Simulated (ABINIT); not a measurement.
**Run report: KNiF3, hubbard response calculation (part 1 of 3)**

- system: KNiF3 (Pm-3m, 5 atoms in the cell)
- method: Kohn-Sham DFT of a periodic cell, LDA, DFT+U, JTH PAW LDA v2.0, spin-polarised (ABINIT 10.8.3)

The structure derives from an entry of the Crystallography Open Database.

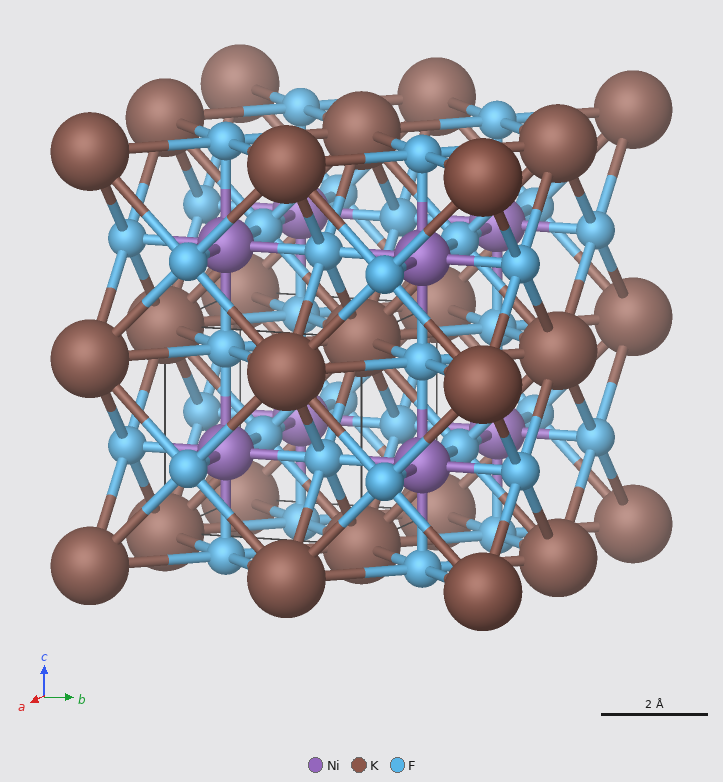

**Figure 1.** The input geometry (ball-and-stick view of the cell of the calculation, repeated 2 × 2 × 2, seen slightly off an axis). An atom can appear more than once, as a periodic image.

### Results in brief

- outcome: converged
- space group (tolerance 0.01 Å): Pm-3m (221)
- electrons treated: 48
- free energy: −7421.9595 eV
- gap on the k-point mesh: 2.58 eV
- net moment of the cell: 2.00 μB
- pressure: −4.63 GPa
- largest force (length of the vector): under 0.001 eV/Å
- hardware: 1 thread of Intel Xeon (Granite Rapids), 32 GiB of memory available, shared host
- wall time: 15 min
- peak memory: 0.39 GiB

### Remarks

Points of doubt noted for this run: cell small for linear response.

### Input
```
# Datasets
ndtset 2

# Pseudopotentials
pp_dirpath "./"
pseudos "Ni.LDA_PW-JTH.xml, K.LDA_PW-JTH.xml, F.LDA_PW-JTH.xml"

# Structure
acell 3*1.0
rprim
     7.5589044985     0.0000000000     0.0000000000
     0.0000000000     7.5589044985     0.0000000000
     0.0000000000     0.0000000000     7.5589044985
ntypat 3
znucl 28 19 9
natom 5
typat 1 2 3 3 3
xred
            1/2            1/2            1/2
            0.0            0.0            0.0
            1/2            0.0            1/2
            0.0            1/2            1/2
            1/2            1/2            0.0

# Plane-wave basis
ecut 1115.666836 eV
pawecutdg 63.0

# k points
kptopt 2
ngkpt 4 4 4
nshiftk 1
shiftk 0.0 0.0 0.0

# Exchange and correlation
ixc 7

# Bands and occupations
nband 30
occopt 3
tsmear 0.00183747

# Spin
nsppol 2
spinat
     0.0000000000     0.0000000000     1.0000000000
     0.0000000000     0.0000000000     0.0000000000
     0.0000000000     0.0000000000     0.0000000000
     0.0000000000     0.0000000000     0.0000000000
     0.0000000000     0.0000000000     0.0000000000
nsym 1

# DFT+U
usepawu 1
lpawu 2 -1 -1
upawu 4.0 0.0 0.0 eV
jpawu 0.0 0.0 0.0 eV
dmatpuopt 3

# SCF cycle
nstep 120
tolvrs 1.0e-9

# Output
prteig 0
prtebands 0
prtden 0
prtwf 0

# Linear response
irdwfk 1
macro_uj 1
pawujat 1
pawujv1 -0.1 eV
pawujv2 0.1 eV
```

### File gs.abi
```
# Pseudopotentials
pp_dirpath "./"
pseudos "Ni.LDA_PW-JTH.xml, K.LDA_PW-JTH.xml, F.LDA_PW-JTH.xml"

# Structure
acell 3*1.0
rprim
     7.5589044985     0.0000000000     0.0000000000
     0.0000000000     7.5589044985     0.0000000000
     0.0000000000     0.0000000000     7.5589044985
ntypat 3
znucl 28 19 9
natom 5
typat 1 2 3 3 3
xred
            1/2            1/2            1/2
            0.0            0.0            0.0
            1/2            0.0            1/2
            0.0            1/2            1/2
            1/2            1/2            0.0

# Plane-wave basis
ecut 1115.666836 eV
pawecutdg 63.0

# k points
kptopt 2
ngkpt 4 4 4
nshiftk 1
shiftk 0.0 0.0 0.0

# Exchange and correlation
ixc 7

# Bands and occupations
nband 30
occopt 3
tsmear 0.00183747

# Spin
nsppol 2
spinat
     0.0000000000     0.0000000000     1.0000000000
     0.0000000000     0.0000000000     0.0000000000
     0.0000000000     0.0000000000     0.0000000000
     0.0000000000     0.0000000000     0.0000000000
     0.0000000000     0.0000000000     0.0000000000
nsym 1

# DFT+U
usepawu 1
lpawu 2 -1 -1
upawu 4.0 0.0 0.0 eV
jpawu 0.0 0.0 0.0 eV
dmatpuopt 3

# SCF cycle
nstep 120
tolvrs 1.0e-9

# Output
prteig 0
prtebands 0
prtden 0
```

Launched with:
```bash
abinit gs.abi > log 2>&1
ln -s gso_WFK runi_DS1_WFK
ln -s gso_WFK runi_DS2_WFK
abinit run.abi > log 2>&1
lruj runo_DS1_LRUJ.nc runo_DS2_LRUJ.nc > lruj.log 2>&1
```

### The program's output
```
.Version 10.8.3 of ABINIT
 DATASET    1 : space group P1 (#  1); Bravais aP (primitive triclinic)
================================================================================
 Values of the parameters that define the memory need for DATASET  1.
     intxc =       0    ionmov =       0      iscf =      17    lmnmax =      18
     lnmax =       6     mgfft =      45  mpssoang =       3    mqgrid =    3001
     natom =       5  nloc_mem =       2    nspden =       2   nspinor =       1
    nsppol =       2      nsym =       1    n1xccc =       1    ntypat =       3
    occopt =       3   xclevel =       1
       mpw =        5452          nfft =       91125          nkpt =          36
 PAW method is used; the additional fine FFT grid is defined by:
   mgfftf=        60    nfftf =    216000
================================================================================
================================================================================

 DATASET    2 : space group P1 (#  1); Bravais aP (primitive triclinic)
================================================================================
 Values of the parameters that define the memory need for DATASET  2.
     intxc =       0    ionmov =       0      iscf =      17    lmnmax =      18
     lnmax =       6     mgfft =      45  mpssoang =       3    mqgrid =    3001
     natom =       5  nloc_mem =       2    nspden =       2   nspinor =       1
    nsppol =       2      nsym =       1    n1xccc =       1    ntypat =       3
    occopt =       3   xclevel =       1
       mpw =        5452          nfft =       91125          nkpt =          36
 PAW method is used; the additional fine FFT grid is defined by:
   mgfftf=        60    nfftf =    216000
================================================================================
================================================================================

--------------------------------------------------------------------------------
------------- Echo of variables that govern the present computation ------------
--------------------------------------------------------------------------------
 -outvars: echo values of preprocessed input variables --------
            acell      1.0000000000E+00  1.0000000000E+00  1.0000000000E+00 Bohr
              amu      5.86900000E+01  3.90983000E+01  1.89984032E+01
         atvshift1      -0.00367   -0.00367   -0.00367   -0.00367   -0.00367
                        -0.00367   -0.00367   -0.00367   -0.00367   -0.00367
                         0.00000    0.00000    0.00000    0.00000    0.00000
                         0.00000    0.00000    0.00000    0.00000    0.00000
                         0.00000    0.00000    0.00000    0.00000    0.00000
                         0.00000    0.00000    0.00000    0.00000    0.00000
                         0.00000    0.00000    0.00000    0.00000    0.00000
                         0.00000    0.00000    0.00000    0.00000    0.00000
                         0.00000    0.00000    0.00000    0.00000    0.00000
                         0.00000    0.00000    0.00000    0.00000    0.00000
         atvshift2       0.00367    0.00367    0.00367    0.00367    0.00367
                         0.00367    0.00367    0.00367    0.00367    0.00367
                         0.00000    0.00000    0.00000    0.00000    0.00000
                         0.00000    0.00000    0.00000    0.00000    0.00000
                         0.00000    0.00000    0.00000    0.00000    0.00000
                         0.00000    0.00000    0.00000    0.00000    0.00000
                         0.00000    0.00000    0.00000    0.00000    0.00000
                         0.00000    0.00000    0.00000    0.00000    0.00000
                         0.00000    0.00000    0.00000    0.00000    0.00000
                         0.00000    0.00000    0.00000    0.00000    0.00000
           diemix      4.50000000E-01
        dmatpuopt           3
             ecut      4.10000000E+01 Hartree
           irdwfk           1
              ixc           7
           jdtset        1    2
           kptopt           2
         kptrlatt        4    0    0      0    4    0      0    0    4
          kptrlen      3.02356180E+01
            lpawu           2      -1      -1
         macro_uj        1
            natom           5
            nband          30
        natvshift        5
           ndtset           2
            ngfft          45      45      45
          ngfftdg          60      60      60
             nkpt          36
           nspden           2
           nsppol           2
            nstep         120
             nsym           1
           ntypat           3
           occopt           3
        pawecutdg      6.30000000E+01 Hartree
           pawujv1    -3.6749322176E-03 Hartree
           pawujv2     3.6749322176E-03 Hartree
           prtden           0
        prtebands           0
           prteig           0
            prtwf           0
            rprim      7.5589044985E+00  0.0000000000E+00  0.0000000000E+00
                       0.0000000000E+00  7.5589044985E+00  0.0000000000E+00
                       0.0000000000E+00  0.0000000000E+00  7.5589044985E+00
          spgroup           1
           spinat      0.0000000000E+00  0.0000000000E+00  1.0000000000E+00
                       0.0000000000E+00  0.0000000000E+00  0.0000000000E+00
                       0.0000000000E+00  0.0000000000E+00  0.0000000000E+00
                       0.0000000000E+00  0.0000000000E+00  0.0000000000E+00
                       0.0000000000E+00  0.0000000000E+00  0.0000000000E+00
           tolvrs      1.00000000E-09
           tsmear      1.83747000E-03 Hartree
            typat      1  2  3  3  3
            upawu      1.46997289E-01  0.00000000E+00  0.00000000E+00 Hartree
          usepawu           1
           useylm           1
           xangst      1.9999999986E+00  1.9999999986E+00  1.9999999986E+00
                       0.0000000000E+00  0.0000000000E+00  0.0000000000E+00
                       1.9999999986E+00  0.0000000000E+00  1.9999999986E+00
                       0.0000000000E+00  1.9999999986E+00  1.9999999986E+00
                       1.9999999986E+00  1.9999999986E+00  0.0000000000E+00
            xcart      3.7794522492E+00  3.7794522492E+00  3.7794522492E+00
                       0.0000000000E+00  0.0000000000E+00  0.0000000000E+00
                       3.7794522492E+00  0.0000000000E+00  3.7794522492E+00
                       0.0000000000E+00  3.7794522492E+00  3.7794522492E+00
                       3.7794522492E+00  3.7794522492E+00  0.0000000000E+00
             xred      5.0000000000E-01  5.0000000000E-01  5.0000000000E-01
                       0.0000000000E+00  0.0000000000E+00  0.0000000000E+00
                       5.0000000000E-01  0.0000000000E+00  5.0000000000E-01
                       0.0000000000E+00  5.0000000000E-01  5.0000000000E-01
                       5.0000000000E-01  5.0000000000E-01  0.0000000000E+00
            znucl       28.00000   19.00000    9.00000

================================================================================

 chkinp: Checking input parameters for consistency, jdtset=   1.

 chkinp: Checking input parameters for consistency, jdtset=   2.

================================================================================
== DATASET  1 ==================================================================

--- !DatasetInfo
iteration_state: {dtset: 1, }
dimensions: {natom: 5, nkpt: 36, mband: 30, nsppol: 2, nspinor: 1, nspden: 2, mpw: 5452, }
cutoff_energies: {ecut:  41.0, pawecutdg:  63.0, }
electrons: {nelect:   4.80000000E+01, charge:   0.00000000E+00, occopt:   3.00000000E+00, tsmear:   1.83747000E-03, }
meta: {optdriver: 0, ionmov: 0, optcell: 0, iscf: 17, paral_kgb: 0, }
...

 Exchange-correlation functional for the present dataset will be:
  LDA: Perdew-Wang 92 LSD fit to Ceperley-Alder data - ixc=7
  J.P.Perdew and Y.Wang, PRB 45, 13244 (1992)

 Real(R)+Recip(G) space primitive vectors, cartesian coordinates (Bohr,Bohr^-1):
 R(1)=  7.5589045  0.0000000  0.0000000  G(1)=  0.1322943  0.0000000  0.0000000
 R(2)=  0.0000000  7.5589045  0.0000000  G(2)=  0.0000000  0.1322943  0.0000000
 R(3)=  0.0000000  0.0000000  7.5589045  G(3)=  0.0000000  0.0000000  0.1322943
 Unit cell volume ucvol=  4.3189341E+02 bohr^3
 Angles (23,13,12)=  9.00000000E+01  9.00000000E+01  9.00000000E+01 degrees

 Coarse grid specifications (used for wave-functions):

 getcut: wavevector=  0.0000  0.0000  0.0000  ngfft=  45  45  45
         ecut(hartree)=     41.000   => boxcut(ratio)=   2.01947

 Fine grid specifications (used for densities):

 getcut: wavevector=  0.0000  0.0000  0.0000  ngfft=  60  60  60
         ecut(hartree)=     63.000   => boxcut(ratio)=   2.22155

 getcut : COMMENT -
  Note that boxcut > 2.2 ; recall that boxcut=Gcut(box)/Gcut(sphere) = 2
  is sufficient for exact treatment of convolution.
  Such a large boxcut is a waste : you could raise ecut
  e.g. ecut=   77.731051 Hartrees makes boxcut=2

--- Pseudopotential description ------------------------------------------------
- pspini: atom type   1  psp file is ./Ni.LDA_PW-JTH.xml
 Pseudopotential format is: paw10
 basis_size (lnmax)=  6 (lmn_size= 18), orbitals=   0   0   1   1   2   2
 Spheres core radius: rc_sph= 1.81432190
 Shapefunction is SIN type: shapef(r)=[sin(pi*r/rshp)/(pi*r/rshp)]**2
 Radius for shape functions =  1.60094920
 Compensation charge density is not taken into account in XC energy/potential

- pspini: atom type   2  psp file is ./K.LDA_PW-JTH.xml
 Pseudopotential format is: paw10
 basis_size (lnmax)=  5 (lmn_size= 13), orbitals=   0   0   1   1   2
 Spheres core radius: rc_sph= 2.10865939
 Shapefunction is SIN type: shapef(r)=[sin(pi*r/rshp)/(pi*r/rshp)]**2
 Radius for shape functions =  2.00653367
 Compensation charge density is not taken into account in XC energy/potential

- pspini: atom type   3  psp file is ./F.LDA_PW-JTH.xml
 Pseudopotential format is: paw10
 basis_size (lnmax)=  4 (lmn_size=  8), orbitals=   0   0   1   1
 Spheres core radius: rc_sph= 1.40288605
 Shapefunction is SIN type: shapef(r)=[sin(pi*r/rshp)/(pi*r/rshp)]**2
 Radius for shape functions =  1.20455331
 Compensation charge density is not taken into account in XC energy/potential

   2.46795225E+03                                ecore*ucvol(ha*bohr**3)
--------------------------------------------------------------------------------

-inwffil : will read wavefunctions from disk file runi_DS1_WFK

 ******************************************
 DFT+U Method used: FLL
 ******************************************

================================================================================
```
